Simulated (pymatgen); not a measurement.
# How thermal motion changes the powder pattern of MnN

MnN, hexagonal, space group P6₃mc (No. 186); a = 2.951 Å and c = 5.279 Å (computed by DFT). The lines were computed for Mo Kα radiation (0.7107 Å) by kinematic theory, once with the atoms at rest and then with B factors that average 0.49 Å², 0.98 Å² and 1.96 Å². Each pattern is scaled to its strongest line; the right panel compares each line with its height for atoms at rest, relative to the line at the lowest angle.

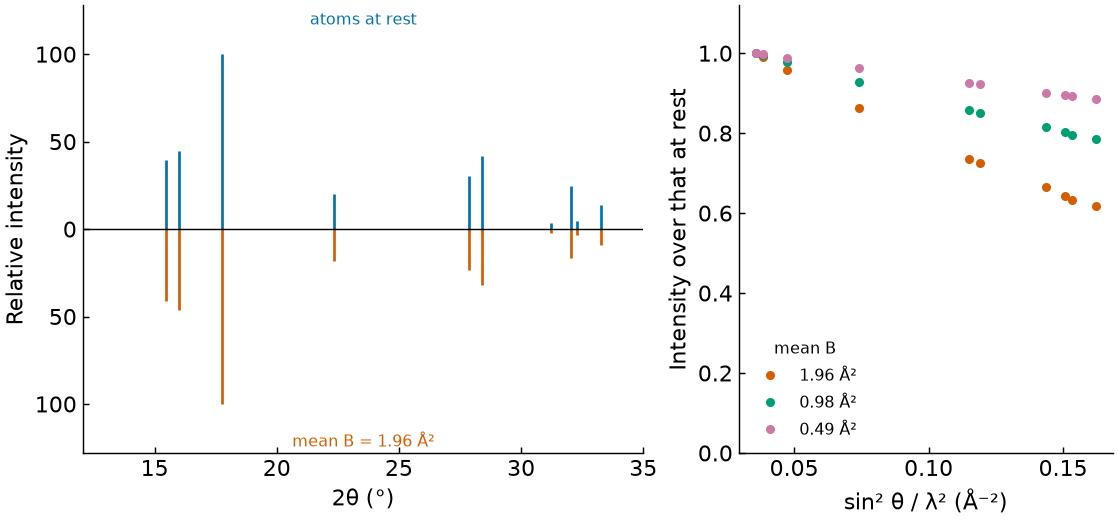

Thermal motion leaves every line where it is and weakens it by exp(−2B sin² θ/λ²), the more the higher the angle. (201) at 33.26°, the line at the highest angle that all runs share, keeps 62 % of its intensity when B averages 1.96 Å², measured against (002) at 15.47°. The formula with that mean B gives 61 %. The run says nothing on whether this crystal structure is the stable one.

Measured cost of the runs behind these results (pymatgen, X-ray powder pattern, MnN): 4 runs, 1.1 to 1.2 s each, on 1 thread of Arm Neoverse V2, shared host.
